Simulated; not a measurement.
# Simulated emission lines of WSeS monolayer

WSeS monolayer; a = 3.156 Å in the plane. Calculated with the LDA functional (a plane-wave cutoff of 420 eV and 12 × 12 × 1 k-points). Each emission line was made from the density of states around the emitting atom, broadened by 0.2 eV (Gaussian, full width), by the core hole's lifetime and by 0.05 eV more for each eV of depth, for the lifetime of the hole that is left in the band, without transition matrix elements; energies count from the valence-band top, not from the core level.

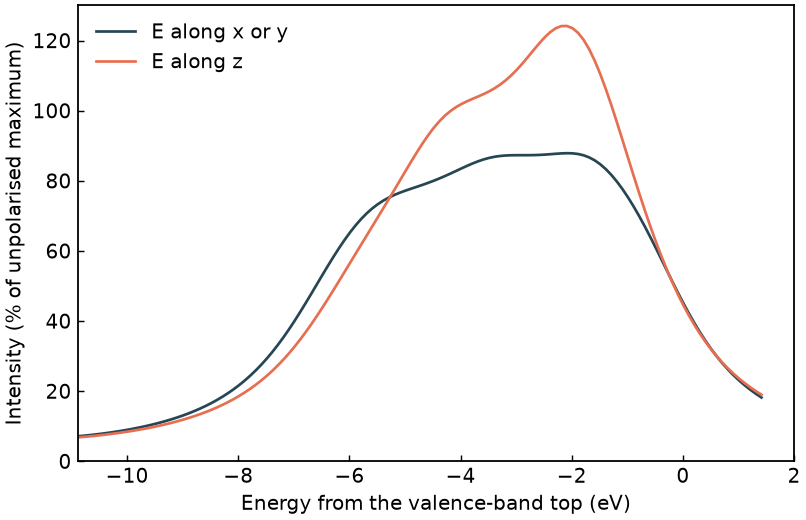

Peaks of over 60 % of a curve's maximum lie at −3.0 and −2.1 eV with E along x or y; −2.1 eV with E along z. The Se K-beta valence line shows p states of Se, and light polarised along an axis picks the p orbitals that point along it. The difference between the curves is the anisotropy of these orbitals in the crystal.

Spin–orbit coupling is left out; with W it would split and shift some states.

Measured cost: 15 s on 2 threads of Arm Neoverse V2, shared host (SCF, states at listed k-points, fields at the nuclei and DOS, LDA, WSeS, 3 atoms, k-mesh 12×12×1, cutoff 420 eV).
